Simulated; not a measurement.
# C on the Al site in AlAs: how the atoms around it move

C on the Al site in AlAs, a crystal with space group F4̄3m: charge state +1, in a supercell of 54 atoms. The atoms were relaxed with r²SCAN.

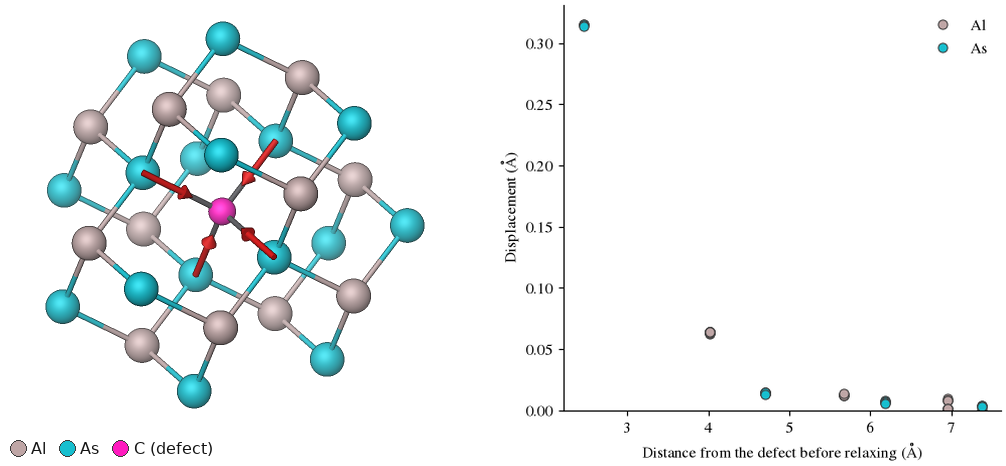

Left: the surroundings of the defect before relaxing, with arrows 5 times as long as the displacements. Right: how far each other atom moves.

The nearest neighbours of the C atom are four As. Their distance from it shrinks from 2.46 to 2.14 Å on average. The largest displacement of another atom is 0.32 Å; beyond 6.0 Å, half the shortest distance between a defect and its periodic image, no atom moves by more than 0.01 Å.

Run time: 9.2 min on 4 threads of Arm Neoverse V2, shared host (relaxation of atoms, r2SCAN, Al26As27C, 54 atoms, charge +1, k-mesh 2×2×2, cutoff 500 eV).
